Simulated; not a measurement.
**CHFGa (doublet): correlated methods under varied settings at a displaced geometry (v1)**

Aim: run CHFGa (doublet) at one geometry under a spread of methods and options, and see what each costs and gives.

Program: an electronic-structure code, Gaussian basis. Level of theory: the settings change from run to run. These are calculated values, not measurements.

21 further runs of the same task are left out: 2 for a known fault of the program, 6 that didn't finish, 13 set aside as unsound or not needed.

## Step 1: The geometry

The geometry is a PBE0/def2-TZVP stationary point (not a proven minimum) with its atoms shifted at random (size 0.040 Å). No spin-orbit coupling is included. The filled d shell of Ga may be among the frozen orbitals whatever the setting's name suggests; the logs give the count.

4 atoms, charge 0, spin multiplicity 2.

Atoms are counted from 1 here; the program's logs count them from 0.

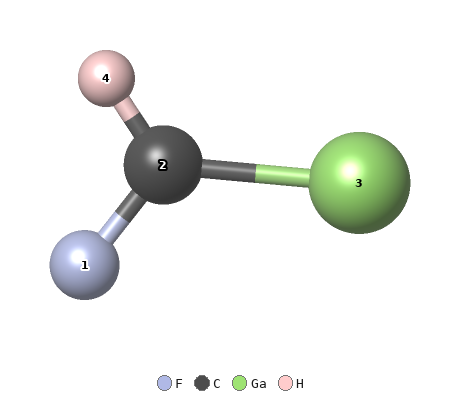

The structure; fluorine light blue, carbon dark grey, gallium green, hydrogen pink; atoms are numbered from 1 in the order of the file.

## Step 2: NEVPT2(3,2)/6-31G

File in.yaml:

```yaml
crystal:
  periodic: [false, false, false]
  atoms:
    - {symbol: F, position_ang: [-0.031649, -0.386604, 2.177811]}
    - {symbol: C, position_ang: [-0.032483, 0.520695, 1.182820]}
    - {symbol: Ga, position_ang: [0.015481, -0.006293, -0.820628]}
    - {symbol: H, position_ang: [-0.087295, 1.517664, 1.622312]}
basis:
  gaussian: {orbitals: 6-31G}
magnetization: {spin_polarized: false, initial_magnetization: 1}
correlation: {method: sc_nevpt2, electrons: outside_noble_gas, active_space: {window: {electrons: 3, orbitals: 2}}}
```

On the command line:

```bash
> dft run in.yaml --threads 1 --pin off --events-out ev --progress --plain --max-ram 2393MiB
```

The log of the run:

```text
Functional definition: HF
  name "HF"
  cite "Fock, Z. Phys. 61, 126 (1930) doi:10.1007/BF01340294"
  parent pbe
  exchange = exact_x
  correlation = 0
486 factors; integrals over basis functions are off by at most 2.8e-4 eV
mean field evaluation 1: about -56073.4189 eV, gradient 1.6e1 eV
mean field evaluation 2: about -56073.4887 eV, gradient 1.6e1 eV
mean field evaluation 4: about -56074.3450 eV, gradient 2.6e0 eV
mean field evaluation 8: about -56074.3889 eV, gradient 2.7e-1 eV
mean field evaluation 16: about -56069.0698 eV, gradient 2.0e1 eV
mean field -56074.38954073 eV, -2060.6958070354 hartree, gradient 1.4e-6 eV, S^2 0.750000; 1 other end points of the search recorded, 0 dependent functions left out
reference -56074.38954073 eV, -2060.6958070354 hartree; 24, 23 occupied and 25, 26 virtual orbitals, 486 factors
state -56074.38954073 eV, -2060.6958070354 hartree
state -56074.38954073 eV, -2060.6958070354 hartree; corrected -56080.36891038 eV, -2060.9155448173 hartree
WARN: 1 active orbitals are nearly empty or full. The corrections depend on them more than the energy does, and are more stable in an active space without them
Total energy: -56080.36891038 eV, -2060.9155448173 hartree
```

Wall time 2.1 s (1 thread of Arm Neoverse V1, shared host).

From the report: 2 determinants; active occupations 2.00, 1.00. The report marks this result as in doubt.

## Step 3: CCSD on ROHF/cc-pVDZ

Edit in.yaml of step 2 so:

```diff
@@ -8,4 +8,4 @@
 basis:
-  gaussian: {orbitals: 6-31G}
+  gaussian: {orbitals: cc-pVDZ}
 magnetization: {spin_polarized: false, initial_magnetization: 1}
-correlation: {method: sc_nevpt2, electrons: outside_noble_gas, active_space: {window: {electrons: 3, orbitals: 2}}}
+correlation: {method: ccsd, electrons: outside_noble_gas, diis_vectors: 2}
```

Same command.

The log of the run, cut to the lines that bear on the results:

```text
Functional definition: HF
  name "HF"
  cite "Fock, Z. Phys. 61, 126 (1930) doi:10.1007/BF01340294"
  parent pbe
[...]
627 factors; integrals over basis functions are off by at most 1.3e-3 eV
[...]
mean field -56083.59750283 eV, -2061.0341934011 hartree, gradient 2.7e-6 eV, S^2 0.750000; 4 other end points of the search recorded, 0 dependent functions left out
[...]
determinant -56083.59750283 eV, -2061.0341934011 hartree, with singles and doubles -56093.75689074 eV, -2061.4075440208 hartree
determinant -56080.91215984 eV, -2060.9355088667 hartree, with singles and doubles -56091.85624270 eV, -2061.3376964936 hartree
determinant -56080.73113333 eV, -2060.9288562651 hartree, with singles and doubles -56090.93006033 eV, -2061.3036599194 hartree
16 core orbitals not correlated, not the lowest: weight in the atoms' cores, before any rotation towards them, 0.996 or more for the frozen orbitals, at most 0.002 for the correlated occupied ones
reference -56083.59750283 eV, -2061.0341934011 hartree; 8, 7 occupied and 36, 37 virtual orbitals, 627 factors
second order -9.29849568 eV of doubles, -0.06373897 eV of singles
cycle   1  -10.15982190 eV  change   -4.3e-4 eV  update   1.7e-3
[...]
cycle  11  -10.16055229 eV  change    1.0e-5 eV  update   9.3e-6
Total energy: -56093.75805511 eV, -2061.4075868106 hartree
```

Run time: 8.5 s. Hardware: 1 thread of Arm Neoverse V1, shared host.

From the report: correlation -10.1606 eV; T1 0.022; largest double amplitude 0.08.

## Step 4: MP2 on UHF/def2-SVP

Edit in.yaml of step 3 so:

```diff
@@ -8,4 +8,4 @@
 basis:
-  gaussian: {orbitals: cc-pVDZ}
-magnetization: {spin_polarized: false, initial_magnetization: 1}
-correlation: {method: ccsd, electrons: outside_noble_gas, diis_vectors: 2}
+  gaussian: {orbitals: def2-SVP}
+magnetization: {spin_polarized: true, initial_magnetization: 1}
+correlation: {method: mp2, electrons: outside_noble_gas}
```

Same command.

The log of the run, cut to the lines that bear on the results:

```text
Functional definition: HF
  name "HF"
  cite "Fock, Z. Phys. 61, 126 (1930) doi:10.1007/BF01340294"
  parent pbe
[...]
649 factors; integrals over basis functions are off by at most 9.5e-4 eV
[...]
mean field -56074.63643533 eV, -2060.7048802448 hartree, gradient 2.0e-6 eV, S^2 0.771115; 6 other end points of the search recorded, 0 dependent functions left out
16 core orbitals not correlated, not the lowest: weight in the atoms' cores, before any rotation towards them, 0.996 or more for the frozen orbitals, at most 0.002 for the correlated occupied ones
reference -56074.63643533 eV, -2060.7048802448 hartree; 8, 7 occupied and 41, 42 virtual orbitals, 649 factors
second order -9.14614674 eV of doubles, -0.00000000 eV of singles
Total energy: -56083.78258207 eV, -2061.0409949379 hartree
```

It took 3.4 s on 1 thread of Arm Neoverse V1, shared host.

From the report: ⟨S²⟩ of the determinant 0.771 (pure doublet: 0.75).

## Step 5: CCSD on ROHF/def2-SVP

Edit in.yaml of step 4 so:

```diff
@@ -9,3 +9,5 @@
   gaussian: {orbitals: def2-SVP}
-magnetization: {spin_polarized: true, initial_magnetization: 1}
-correlation: {method: mp2, electrons: outside_noble_gas}
+magnetization: {spin_polarized: false, initial_magnetization: 1}
+correlation: {method: ccsd, electrons: outside_noble_gas}
+scf: {lower_state_search: off}
+output: {forces: true}
```

Same command.

The log of the run, cut to the lines that bear on the results:

```text
Functional definition: HF
  name "HF"
  cite "Fock, Z. Phys. 61, 126 (1930) doi:10.1007/BF01340294"
  parent pbe
[...]
649 factors; integrals over basis functions are off by at most 9.5e-4 eV
[...]
mean field -56074.52501748 eV, -2060.7007857141 hartree, gradient 2.9e-6 eV, S^2 0.750000; 0 other end points of the search recorded, 0 dependent functions left out
16 core orbitals not correlated, not the lowest: weight in the atoms' cores, before any rotation towards them, 0.996 or more for the frozen orbitals, at most 0.002 for the correlated occupied ones
reference -56074.52501748 eV, -2060.7007857141 hartree; 8, 7 occupied and 41, 42 virtual orbitals, 649 factors
second order -9.21652742 eV of doubles, -0.06293265 eV of singles
cycle   1  -9.65722189 eV  change   -3.8e-1 eV  update   9.1e-2
[...]
cycle  18  -10.05748747 eV  change    5.8e-7 eV  update   9.8e-7
[...]
Total energy: -56084.58250494 eV, -2061.0703915613 hartree
Atom 0 at    -0.031649    -0.386604     2.177811 Å, force     0.014447    -0.290853     0.088976 eV/Å
Atom 1 at    -0.032483     0.520695     1.182820 Å, force    -0.000358    -0.270494    -0.450477 eV/Å
Atom 2 at     0.015481    -0.006293    -0.820628 Å, force     0.001451     0.016011     0.237198 eV/Å
Atom 3 at    -0.087295     1.517664     1.622312 Å, force    -0.015540     0.545335     0.124303 eV/Å
Dipole moment:    -0.004986     0.190435    -0.124354 e Å
Checks for a lower state left out: starts, cluster_reference, orbital_swaps, neighbouring_geometries, increment
```

Run time: 9 s. Hardware: 1 thread of Arm Neoverse V1, shared host.

From the report: correlation -10.0575 eV; T1 0.022; largest double amplitude 0.09.

## Step 6: CCSD/cc-pVDZ

Edit in.yaml of step 5 so:

```diff
@@ -8,6 +8,5 @@
 basis:
-  gaussian: {orbitals: def2-SVP}
+  gaussian: {orbitals: cc-pVDZ}
 magnetization: {spin_polarized: false, initial_magnetization: 1}
-correlation: {method: ccsd, electrons: outside_noble_gas}
-scf: {lower_state_search: off}
-output: {forces: true}
+hamiltonian: {xc: {name: PBE0}}
+correlation: {method: ccsd, electrons: valence}
```

Launched as before.

The log of the run, cut to the lines that bear on the results:

```text
Functional definition: PBE0
  name "PBE0"
  cite "Adamo & Barone, J. Chem. Phys. 110, 6158 (1999) doi:10.1063/1.478522"
  cite "Perdew, Burke & Ernzerhof, Phys. Rev. Lett. 77, 3865 (1996) doi:10.1103/PhysRevLett.77.3865"
  parent pbe
[...]
627 factors; integrals over basis functions are off by at most 1.3e-3 eV
[...]
mean field -56134.15236921 eV, -2062.8920504733 hartree, gradient 9.0e-6 eV, S^2 0.750000; 0 other end points of the search recorded, 0 dependent functions left out
[...]
11 core orbitals not correlated: weight in the atoms' cores, before any rotation towards them, 1.000 or more for the frozen orbitals, at most 0.000 for the correlated occupied ones
reference -56083.01959549 eV, -2061.0129556982 hartree; 13, 12 occupied and 36, 37 virtual orbitals, 627 factors
second order -10.38532572 eV of doubles, -0.49407054 eV of singles
cycle   1  -10.69807179 eV  change    1.7e-1 eV  update   1.0e-1
[...]
cycle  11  -11.15774803 eV  change    1.6e-6 eV  update   2.4e-5
Total energy: -56094.17734352 eV, -2061.4229953753 hartree
```

It took 9 s on 1 thread of Arm Neoverse V1, shared host.

From the report: correlation -11.1577 eV; T1 0.015; largest double amplitude 0.08. The orbitals are Kohn-Sham ones, so correlation energy and T1 don't compare with those on Hartree-Fock orbitals.

## Step 7: CCSD(T)/STO-3G

Edit in.yaml of step 6 so:

```diff
@@ -8,5 +8,5 @@
 basis:
-  gaussian: {orbitals: cc-pVDZ}
-magnetization: {spin_polarized: false, initial_magnetization: 1}
-hamiltonian: {xc: {name: PBE0}}
-correlation: {method: ccsd, electrons: valence}
+  gaussian: {orbitals: STO-3G}
+magnetization: {spin_polarized: true, initial_magnetization: 1}
+hamiltonian: {xc: {name: r2SCAN}}
+correlation: {method: ccsd_t, electrons: outside_noble_gas}
```

Same command.

The log of the run, cut to the lines that bear on the results:

```text
Functional definition: r2SCAN
  name "r2SCAN"
  cite "Furness, Kaplan, Ning, Perdew & Sun, J. Phys. Chem. Lett. 11, 8208 (2020) doi:10.1021/acs.jpclett.0c02405"
  cite "Furness, Kaplan, Ning, Perdew & Sun, J. Phys. Chem. Lett. 11, 9248 (2020) doi:10.1021/acs.jpclett.0c03077"
  parent r2scan
[...]
329 factors; integrals over basis functions are off by at most 4.8e-5 eV
[...]
mean field -55478.05849584 eV, -2038.7810453436 hartree, gradient 2.4e-6 eV, S^2 0.798936; 10 other end points of the search recorded, 0 dependent functions left out
16 core orbitals not correlated, not the lowest: weight in the atoms' cores, before any rotation towards them, 0.232 or more for the frozen orbitals, at most 0.079 for the correlated occupied ones
reference -55424.68879658 eV, -2036.8197450709 hartree; 8, 7 occupied and 5, 6 virtual orbitals, 329 factors
second order -2.88878159 eV of doubles, -0.41069264 eV of singles
cycle   1  -3.29004684 eV  change   -3.2e-2 eV  update   1.0e-1
[...]
cycle  14  -3.62934219 eV  change    2.1e-6 eV  update   1.7e-5
perturbative correction -0.14258739 eV, -0.0052399901 hartree
Total energy: -55428.46072616 eV, -2036.9583609265 hartree
```

Wall time 52 s (1 thread of Arm Neoverse V1, shared host).

From the report: ⟨S²⟩ of the determinant 0.799 (pure doublet: 0.75); correlation -3.7719 eV; T1 0.024; largest double amplitude 0.10. The orbitals are Kohn-Sham ones, so correlation energy and T1 don't compare with those on Hartree-Fock orbitals.

## Step 8: The runs in one table

Where basis and cores are those of an earlier UCCSDT(Q)/cc-pVDZ run (-56094.0470 eV), and the state is the same kind, the miss against it is given. † marks a result that the program doubts.

| level | correlated | functions | energy (eV) | from UCCSDT(Q) (meV) | time |
| --- | --- | --- | --- | --- | --- |
| NEVPT2(3,2)/6-31G † | outside noble gas | 49 | -56080.3689 |  | 2.1 s |
| CCSD on ROHF/cc-pVDZ | outside noble gas | 60 | -56093.7581 | 288.9 | 8.5 s |
| MP2 on UHF/def2-SVP | outside noble gas | 65 | -56083.7826 |  | 3.4 s |
| CCSD on ROHF/def2-SVP | outside noble gas | 65 | -56084.5825 |  | 9 s |
| CCSD/cc-pVDZ (on PBE0 orbitals) | valence | 60 | -56094.1773 |  | 9 s |
| CCSD(T)/STO-3G (on r2SCAN orbitals) | outside noble gas | 29 | -55428.4607 |  | 52 s |

## Step 9: What came out

| quantity | value |
| --- | --- |
| runs | 6 |
| quickest | NEVPT2(3,2)/6-31G †, 2.1 s |
| slowest | CCSD(T)/STO-3G (on r2SCAN orbitals), 52 s |

Total energies in different bases, with other cores or another treatment of relativity can't be set against each other. CCSD(T)/STO-3G (on r2SCAN orbitals) took 24 times as long as NEVPT2(3,2)/6-31G †; the jobs differ in more than the method.
